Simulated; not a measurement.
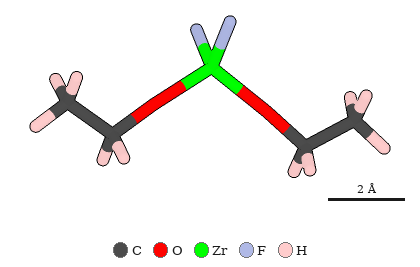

The starting structure (stick view, seen at a tilt). Sticks mark near contacts.

## C4H10F2O2Zr: molecular dynamics (part 1 of 3)

The run: molecular dynamics of C4H10F2O2Zr. Method and program: RKS r2SCAN/def2-SVP.

The geometry comes from this level: PBE0-D4/def2-TZVP.

**The program's output**
```
Functional definition: r2SCAN
  name "r2SCAN"
  cite "Furness, Kaplan, Ning, Perdew & Sun, J. Phys. Chem. Lett. 11, 8208 (2020) doi:10.1021/acs.jpclett.0c02405"
  cite "Furness, Kaplan, Ning, Perdew & Sun, J. Phys. Chem. Lett. 11, 9248 (2020) doi:10.1021/acs.jpclett.0c03077"
  parent r2scan
  parameter k0 = 0.174
  parameter k1 = 0.065
  parameter a1 = 4.9479
  exchange = r2scan_x(k0 = k0, k1 = k1, a1 = a1)
  correlation = r2scan_c
2072 factors; their error is unknown
mean field evaluation 1: about -15091.6663 eV, gradient 9.7e1 eV
mean field evaluation 2: about -14974.4767 eV, gradient 2.6e2 eV
mean field evaluation 4: about -15110.2390 eV, gradient 2.0e1 eV
mean field evaluation 8: about -15110.9560 eV, gradient 1.2e-1 eV
mean field evaluation 16: about -15110.8843 eV, gradient 6.1e-4 eV
mean field -15110.88431221 eV, -555.3147559485 hartree, gradient 4.3e-5 eV, S^2 0.000000; 0 other end points of the search recorded, 0 dependent functions left out
the calculation of the forces begins
reference -15110.88434341 eV, -555.3147570951 hartree; 40, 40 occupied and 153, 153 virtual orbitals, 2072 factors
md step     0: t =     0.00 fs  T =   500.0 K  F+E_penalty+E_count = -15110.88431221 eV  E_kin = 1.098710 eV  conserved = -15109.78560222 eV  (32 SCF iters)
these checks for a lower state are left out or cut short: starts, cluster_reference, orbital_swaps, neighbouring_geometries, increment
2072 factors; their error is unknown
mean field -15110.85193160 eV, -555.3135659832 hartree, gradient 2.3e-5 eV, S^2 0.000000; 0 other end points of the search recorded, 0 dependent functions left out
the calculation of the forces begins
reference -15110.85196282 eV, -555.3135671304 hartree; 40, 40 occupied and 153, 153 virtual orbitals, 2072 factors
md step     1: t =     0.50 fs  T =   485.5 K  F+E_penalty+E_count = -15110.85193160 eV  E_kin = 1.066868 eV  conserved = -15109.78506377 eV  (33 SCF iters)
[... from here on the SCF iterations and repeated set-up lines of each step are left out, up to the last step ...]
md step     2: t =     1.00 fs  T =   454.7 K  F+E_penalty+E_count = -15110.78282604 eV  E_kin = 0.999059 eV  conserved = -15109.78376946 eV  (33 SCF iters)
md step     3: t =     1.50 fs  T =   416.4 K  F+E_penalty+E_count = -15110.69731191 eV  E_kin = 0.915098 eV  conserved = -15109.78222170 eV  (33 SCF iters)
md step     4: t =     2.00 fs  T =   381.4 K  F+E_penalty+E_count = -15110.61927657 eV  E_kin = 0.838155 eV  conserved = -15109.78114264 eV  (33 SCF iters)
md step     5: t =     2.50 fs  T =   357.0 K  F+E_penalty+E_count = -15110.56536129 eV  E_kin = 0.784381 eV  conserved = -15109.78102255 eV  (33 SCF iters)
md step     6: t =     3.00 fs  T =   344.0 K  F+E_penalty+E_count = -15110.53768870 eV  E_kin = 0.755993 eV  conserved = -15109.78176935 eV  (33 SCF iters)
md step     7: t =     3.50 fs  T =   337.8 K  F+E_penalty+E_count = -15110.52507949 eV  E_kin = 0.742373 eV  conserved = -15109.78282201 eV  (33 SCF iters)
md step     8: t =     4.00 fs  T =   331.2 K  F+E_penalty+E_count = -15110.51124341 eV  E_kin = 0.727822 eV  conserved = -15109.78359051 eV  (33 SCF iters)
md step     9: t =     4.50 fs  T =   318.6 K  F+E_penalty+E_count = -15110.48369358 eV  E_kin = 0.700132 eV  conserved = -15109.78379477 eV  (33 SCF iters)
md step    10: t =     5.00 fs  T =   298.2 K  F+E_penalty+E_count = -15110.43834999 eV  E_kin = 0.655173 eV  conserved = -15109.78348242 eV  (33 SCF iters)
md step    11: t =     5.50 fs  T =   271.6 K  F+E_penalty+E_count = -15110.37924092 eV  E_kin = 0.596767 eV  conserved = -15109.78285958 eV  (33 SCF iters)
md step    12: t =     6.00 fs  T =   243.0 K  F+E_penalty+E_count = -15110.31558601 eV  E_kin = 0.533922 eV  conserved = -15109.78213483 eV  (33 SCF iters)
md step    13: t =     6.50 fs  T =   217.4 K  F+E_penalty+E_count = -15110.25859600 eV  E_kin = 0.477702 eV  conserved = -15109.78145350 eV  (33 SCF iters)
md step    14: t =     7.00 fs  T =   199.7 K  F+E_penalty+E_count = -15110.21904689 eV  E_kin = 0.438784 eV  conserved = -15109.78091616 eV  (33 SCF iters)
md step    15: t =     7.50 fs  T =   193.7 K  F+E_penalty+E_count = -15110.20549554 eV  E_kin = 0.425631 eV  conserved = -15109.78061928 eV  (34 SCF iters)
md step    16: t =     8.00 fs  T =   201.5 K  F+E_penalty+E_count = -15110.22261534 eV  E_kin = 0.442815 eV  conserved = -15109.78067028 eV  (34 SCF iters)
md step    17: t =     8.50 fs  T =   222.7 K  F+E_penalty+E_count = -15110.26949114 eV  E_kin = 0.489347 eV  conserved = -15109.78115241 eV  (34 SCF iters)
md step    18: t =     9.00 fs  T =   253.7 K  F+E_penalty+E_count = -15110.33842825 eV  E_kin = 0.557551 eV  conserved = -15109.78205444 eV  (34 SCF iters)
md step    19: t =     9.50 fs  T =   288.3 K  F+E_penalty+E_count = -15110.41529749 eV  E_kin = 0.633465 eV  conserved = -15109.78321635 eV  (34 SCF iters)
md step    20: t =    10.00 fs  T =   318.3 K  F+E_penalty+E_count = -15110.48219297 eV  E_kin = 0.699494 eV  conserved = -15109.78432972 eV  (34 SCF iters)
md step    21: t =    10.50 fs  T =   336.4 K  F+E_penalty+E_count = -15110.52233729 eV  E_kin = 0.739242 eV  conserved = -15109.78500454 eV  (34 SCF iters)
md step    22: t =    11.00 fs  T =   338.3 K  F+E_penalty+E_count = -15110.52610949 eV  E_kin = 0.743413 eV  conserved = -15109.78490477 eV  (34 SCF iters)
md step    23: t =    11.50 fs  T =   325.2 K  F+E_penalty+E_count = -15110.49602007 eV  E_kin = 0.714593 eV  conserved = -15109.78394218 eV  (34 SCF iters)
md step    24: t =    12.00 fs  T =   304.0 K  F+E_penalty+E_count = -15110.44769413 eV  E_kin = 0.668064 eV  conserved = -15109.78244835 eV  (34 SCF iters)
md step    25: t =    12.50 fs  T =   285.1 K  F+E_penalty+E_count = -15110.40448078 eV  E_kin = 0.626463 eV  conserved = -15109.78113312 eV  (34 SCF iters)
md step    26: t =    13.00 fs  T =   277.3 K  F+E_penalty+E_count = -15110.38665261 eV  E_kin = 0.609374 eV  conserved = -15109.78069038 eV  (34 SCF iters)
md step    27: t =    13.50 fs  T =   283.7 K  F+E_penalty+E_count = -15110.40107625 eV  E_kin = 0.623493 eV  conserved = -15109.78130445 eV  (34 SCF iters)
md step    28: t =    14.00 fs  T =   300.3 K  F+E_penalty+E_count = -15110.43844520 eV  E_kin = 0.659976 eV  conserved = -15109.78252747 eV  (33 SCF iters)
md step    29: t =    14.50 fs  T =   318.8 K  F+E_penalty+E_count = -15110.47977843 eV  E_kin = 0.700543 eV  conserved = -15109.78366446 eV  (33 SCF iters)
these checks for a lower state are left out or cut short: starts, cluster_reference, orbital_swaps, neighbouring_geometries, increment
2072 factors; their error is unknown
mean field -15110.50681529 eV, -555.3008831924 hartree, gradient 2.7e-5 eV, S^2 0.000000; 0 other end points of the search recorded, 0 dependent functions left out
the calculation of the forces begins
reference -15110.50684645 eV, -555.3008843378 hartree; 40, 40 occupied and 153, 153 virtual orbitals, 2072 factors
2072 factors; their error is unknown
mean field evaluation 256: about -15110.5827 eV, gradient 3.3e-1 eV
mean field -15110.50681529 eV, -555.3008831924 hartree, gradient 3.3e-5 eV, S^2 0.000000; 1 other end points of the search recorded, 0 dependent functions left out
the calculation of the forces begins
reference -15110.50684645 eV, -555.3008843378 hartree; 40, 40 occupied and 153, 153 virtual orbitals, 2072 factors
md step    30: t =    15.00 fs  T =   331.0 K  F+E_penalty+E_count = -15110.50681529 eV  E_kin = 0.727406 eV  conserved = -15109.78423997 eV  (33 SCF iters)
```

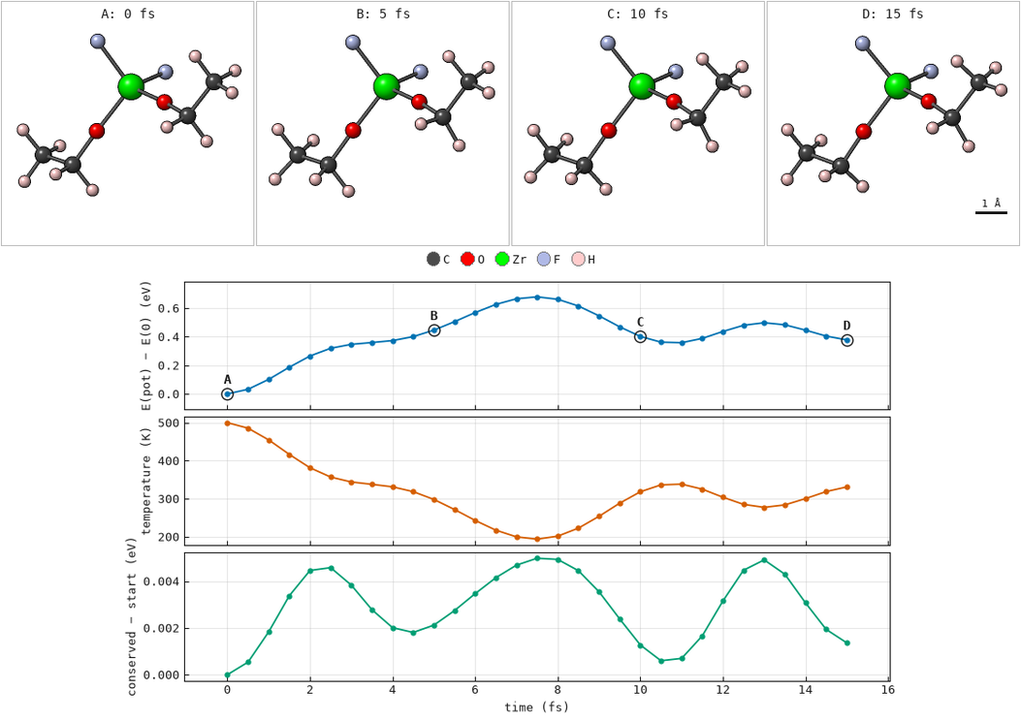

Frames of the molecular dynamics (ball-and-stick, seen at a tilt) above the curves, on which the letters mark them. The trajectory kept here has 31 frames over 15 fs. The temperature starts at 500 K, ranges from 194 to 500 K and averages 286 K over the second half. The potential energy ends 0.377 eV above its first value. The conserved quantity stays within 0.005 eV. After an unweighted best fit of the last frame on the first, the root-mean-square displacement is 0.15 Å, and H12 has moved furthest (0.26 Å).

```
Total energy: -15110.50684645 eV, -555.3008843378 hartree
Atom 0 at    -3.001040    -1.870269    -1.751320 Å, force     0.653370    -0.790680     0.262347 eV/Å
Atom 1 at    -1.485659    -1.890936    -1.317744 Å, force    -1.727950     0.726710    -0.252802 eV/Å
Atom 2 at    -1.139659    -0.647901    -0.771658 Å, force    -0.123640     0.330127    -0.037428 eV/Å
Atom 3 at    -0.584316     1.060436    -0.110835 Å, force     1.174426    -0.954791    -0.191467 eV/Å
Atom 4 at    -0.505245     2.324431    -1.547892 Å, force     0.068318     0.263677    -0.252948 eV/Å
Atom 5 at    -1.857543     1.571308     1.168837 Å, force    -0.888598     0.458506     0.866409 eV/Å
Atom 6 at     1.107161     0.802357     0.807521 Å, force    -0.098481    -0.345769    -0.412814 eV/Å
Atom 7 at     2.386993     0.514306     1.312584 Å, force     0.360260     0.230975    -0.226441 eV/Å
Atom 8 at     2.889196     1.814140     1.944191 Å, force     0.255567    -0.846236     0.876578 eV/Å
Atom 9 at    -3.362505    -2.832499    -2.240545 Å, force     0.520668     0.725177     0.776512 eV/Å
Atom 10 at    -3.149281    -1.102220    -2.513594 Å, force    -0.099624     0.427205    -0.008476 eV/Å
Atom 11 at    -3.589613    -1.643979    -0.830803 Å, force    -0.001594    -0.113136    -0.609590 eV/Å
Atom 12 at    -0.856415    -2.003246    -2.214201 Å, force     0.193469    -0.815140     0.188196 eV/Å
Atom 13 at    -1.399867    -2.620698    -0.496453 Å, force     0.532219    -0.488732    -0.473265 eV/Å
Atom 14 at     2.337344    -0.265511     2.091505 Å, force    -0.250551    -0.047058     0.144471 eV/Å
Atom 15 at     3.058908     0.048107     0.536793 Å, force    -0.392737     0.666634     0.101306 eV/Å
Atom 16 at     2.225590     1.947253     2.815985 Å, force     0.027558     0.482654    -0.128584 eV/Å
Atom 17 at     3.916520     1.791126     2.356045 Å, force    -0.071861    -0.262948    -0.244793 eV/Å
Atom 18 at     2.810951     2.659154     1.269347 Å, force    -0.130818     0.352825    -0.377211 eV/Å
Dipole moment:     0.296045    -0.492641    -0.013550 e Å
```

**Trajectory as extended XYZ (Å, eV, eV/Å), 31 frames, from step=0 to step=30**
```
19
Properties=species:S:1:pos:R:3:forces:R:3 step=0 time_fs=0.0 energy=-15110.88431 temperature=500.0
C    -2.9559   -1.8609   -1.8750    0.1429  -0.0561   0.0483
C    -1.5680   -1.8968   -1.2771   -0.1227   0.1821  -0.0086
O    -1.1936   -0.6395   -0.7942   -0.0665  -0.1620  -0.0715
Zr   -0.5884    1.0253   -0.0927   -0.1729   0.2910  -0.0183
F    -0.4681    2.3040   -1.5211    0.0168   0.0914  -0.1145
F    -1.8391    1.6432    1.2278   -0.0944   0.0389   0.1074
O     1.1258    0.8286    0.7154    0.1702  -0.0119   0.0827
C     2.3784    0.6007    1.2927   -0.1088   0.1898   0.0021
C     2.9072    1.8493    1.9609   -0.0092  -0.1517  -0.0527
H    -3.2341   -2.8501   -2.2471   -0.0960  -0.2613  -0.1082
H    -2.9981   -1.1556   -2.7076   -0.0179   0.2048  -0.2324
H    -3.6898   -1.5558   -1.1261   -0.2108   0.0929   0.2083
H    -0.8382   -2.2186   -2.0295    0.2167  -0.1306  -0.2238
H    -1.5275   -2.6192   -0.4532    0.0178  -0.2461   0.2303
H     2.2893   -0.2126    2.0227    0.0054  -0.2566   0.2192
H     3.0716    0.2644    0.5125    0.2305  -0.1194  -0.2162
H     2.2284    2.1806    2.7495   -0.1936   0.1015   0.2208
H     3.8855    1.6550    2.4074    0.2674  -0.0313   0.1288
H     3.0146    2.6580    1.2350    0.0251   0.2347  -0.2016
19
Properties=species:S:1:pos:R:3:forces:R:3 step=1 time_fs=0.5 energy=-15110.85193 temperature=485.5
C    -2.9566   -1.8614   -1.8747   -0.1025  -0.7382   0.7493
C    -1.5671   -1.8967   -1.2777   -0.0790   0.3423  -0.1078
O    -1.1899   -0.6356   -0.7917   -0.1901  -0.4578  -0.1945
Zr   -0.5886    1.0263   -0.0934   -0.0052   0.3458   0.0300
F    -0.4694    2.3042   -1.5214    0.0172   0.1129  -0.1400
F    -1.8385    1.6403    1.2246   -0.1597   0.0714   0.1703
O     1.1260    0.8278    0.7197    0.0706   0.0004  -0.0082
C     2.3796    0.5963    1.2909   -0.0583   0.4015  -0.1014
C     2.9061    1.8494    1.9609    0.0188  -0.6071   0.2213
H    -3.2560   -2.8587   -2.2438    0.0811   0.1105  -0.0123
H    -3.0080   -1.1554   -2.6796   -0.0222   0.6309  -0.8356
H    -3.6888   -1.5558   -1.1155   -0.0730   0.0264   0.1022
H    -0.8361   -2.2229   -2.0213    0.2888  -0.0669  -0.4053
H    -1.5041   -2.6241   -0.4695   -0.0863  -0.3425   0.4900
H     2.2828   -0.2002    2.0282    0.0240  -0.4693   0.3452
H     3.0694    0.2465    0.5073    0.1616  -0.0397  -0.0841
H     2.2246    2.1775    2.7484   -0.1806   0.0540   0.2519
H     3.8891    1.6566    2.4028    0.1940  -0.0010   0.1239
H     3.0019    2.6523    1.2497    0.1009   0.6265  -0.5949
19
Properties=species:S:1:pos:R:3:forces:R:3 step=2 time_fs=1.0 energy=-15110.78283 temperature=454.7
C    -2.9573   -1.8621   -1.8741   -0.3347  -1.3856   1.4207
C    -1.5661   -1.8965   -1.2783   -0.0175   0.4602  -0.1880
O    -1.1863   -0.6318   -0.7892   -0.3108  -0.7514  -0.3161
Zr   -0.5889    1.0273   -0.0941    0.1621   0.4030   0.0776
F    -0.4707    2.3045   -1.5218    0.0174   0.1337  -0.1648
F    -1.8379    1.6373    1.2215   -0.2251   0.1037   0.2334
O     1.1263    0.8269    0.7240   -0.0254   0.0122  -0.0982
C     2.3807    0.5919    1.2892   -0.0052   0.5635  -0.1879
C     2.9051    1.8495    1.9609    0.0584  -1.0262   0.4919
H    -3.2777   -2.8671   -2.2405    0.2572   0.4556   0.0702
H    -3.0178   -1.1537   -2.6537   -0.0372   1.0466  -1.3936
H    -3.6880   -1.5557   -1.1046    0.0630  -0.0421  -0.0072
H    -0.8334   -2.2274   -2.0141    0.3362   0.0065  -0.5612
H    -1.4810   -2.6299   -0.4845   -0.1862  -0.4059   0.7046
H     2.2764   -0.1888    2.0344    0.0460  -0.6413   0.4395
H     3.0676    0.2284    0.5019    0.0835   0.0453   0.0579
H     2.2204    2.1746    2.7478   -0.1511  -0.0001   0.2642
H     3.8932    1.6582    2.3984    0.1051   0.0325   0.1112
H     2.9894    2.6482    1.2629    0.1643   0.9897  -0.9541
19
Properties=species:S:1:pos:R:3:forces:R:3 step=3 time_fs=1.5 energy=-15110.69731 temperature=416.4
C    -2.9581   -1.8631   -1.8733   -0.5407  -1.8986   1.9698
C    -1.5652   -1.8962   -1.2790    0.0723   0.5169  -0.2394
O    -1.1828   -0.6281   -0.7867   -0.4279  -1.0391  -0.4350
Zr   -0.5892    1.0283   -0.0947    0.3276   0.4613   0.1235
F    -0.4719    2.3047   -1.5222    0.0176   0.1537  -0.1886
F    -1.8374    1.6344    1.2184   -0.2905   0.1356   0.2962
O     1.1265    0.8261    0.7282   -0.1160   0.0232  -0.1864
C     2.3819    0.5877    1.2874    0.0386   0.6646  -0.2317
C     2.9040    1.8494    1.9611    0.1074  -1.3517   0.7062
H    -3.2988   -2.8744   -2.2370    0.4222   0.7482   0.1325
H    -3.0278   -1.1494   -2.6310   -0.0557   1.3728  -1.8195
H    -3.6871   -1.5558   -1.0937    0.1856  -0.1065  -0.1088
H    -0.8298   -2.2319   -2.0082    0.3512   0.0901  -0.6811
H    -1.4583   -2.6366   -0.4978   -0.2835  -0.4202   0.8548
H     2.2701   -0.1790    2.0418    0.0736  -0.7577   0.4859
H     3.0659    0.2104    0.4967    0.0050   0.1312   0.1985
H     2.2158    2.1716    2.7480   -0.1069  -0.0581   0.2584
H     3.8975    1.6598    2.3944    0.0097   0.0670   0.0941
H     2.9774    2.6464    1.2739    0.2101   1.2674  -1.2293
19
Properties=species:S:1:pos:R:3:forces:R:3 step=4 time_fs=2.0 energy=-15110.61928 temperature=381.4
C    -2.9589   -1.8644   -1.8721   -0.7169  -2.1845   2.3139
C    -1.5643   -1.8958   -1.2797    0.1984   0.5010  -0.2580
O    -1.1793   -0.6246   -0.7843   -0.5407  -1.3174  -0.5501
Zr   -0.5895    1.0293   -0.0954    0.4900   0.5193   0.1670
F    -0.4732    2.3050   -1.5226    0.0177   0.1728  -0.2114
F    -1.8369    1.6314    1.2153   -0.3554   0.1670   0.3585
O     1.1268    0.8253    0.7325   -0.1999   0.0327  -0.2720
C     2.3830    0.5837    1.2856    0.0633   0.7004  -0.2130
C     2.9030    1.8489    1.9614    0.1616  -1.5314   0.8158
H    -3.3189   -2.8798   -2.2333    0.5683   0.9724   0.1715
H    -3.0379   -1.1419   -2.6127   -0.0658   1.5288  -2.0373
H    -3.6857   -1.5561   -1.0831    0.2863  -0.1622  -0.1939
H    -0.8254   -2.2361   -2.0040    0.3292   0.1830  -0.7581
H    -1.4363   -2.6443   -0.5091   -0.3805  -0.3760   0.9303
H     2.2639   -0.1711    2.0503    0.1089  -0.8102   0.4733
H     3.0643    0.1928    0.4919   -0.0662   0.2139   0.3276
H     2.2110    2.1685    2.7487   -0.0510  -0.1169   0.2367
H     3.9018    1.6616    2.3905   -0.0837   0.1002   0.0760
H     2.9658    2.6476    1.2819    0.2364   1.4073  -1.3769
19
Properties=species:S:1:pos:R:3:forces:R:3 step=5 time_fs=2.5 energy=-15110.56536 temperature=357.0
C    -2.9599   -1.8662   -1.8704   -0.8644  -2.1866   2.4119
C    -1.5633   -1.8953   -1.2804    0.3628   0.4121  -0.2462
O    -1.1759   -0.6212   -0.7820   -0.6488  -1.5825  -0.6600
Zr   -0.5898    1.0303   -0.0961    0.6477   0.5754   0.2072
F    -0.4745    2.3053   -1.5231    0.0177   0.1909  -0.2330
F    -1.8364    1.6285    1.2123   -0.4196   0.1977   0.4200
O     1.1270    0.8244    0.7366   -0.2761   0.0401  -0.3539
C     2.3842    0.5797    1.2837    0.0623   0.6754  -0.1222
C     2.9020    1.8482    1.9619    0.2145  -1.5348   0.7923
H    -3.3376   -2.8830   -2.2291    0.6897   1.1197   0.1869
H    -3.0482   -1.1308   -2.5993   -0.0558   1.4638  -2.0119
H    -3.6836   -1.5568   -1.0729    0.3600  -0.2054  -0.2568
H    -0.8202   -2.2400   -2.0015    0.2701   0.2824  -0.7896
H    -1.4152   -2.6529   -0.5182   -0.4787  -0.2732   0.9311
H     2.2580   -0.1650    2.0599    0.1525  -0.7992   0.3991
H     3.0625    0.1757    0.4879   -0.1242   0.2897   0.4367
H     2.2060    2.1651    2.7500    0.0127  -0.1733   0.2021
H     3.9059    1.6637    2.3869   -0.1674   0.1300   0.0600
H     2.9548    2.6522    1.2867    0.2452   1.3779  -1.3738
```

Run time: the run behind this (19 atoms in its input) needed 52 s (wall time) on one NVIDIA H100 GPU, with 4 threads of AMD EPYC 7R13. The command was `dft run in.yaml --threads 4 --pin off --events-out ev --progress --plain --max-ram 46080MiB --backend cuda --devices 0, --max-vram 37GiB`. The host and GPU were shared with other jobs. The program was a development build.
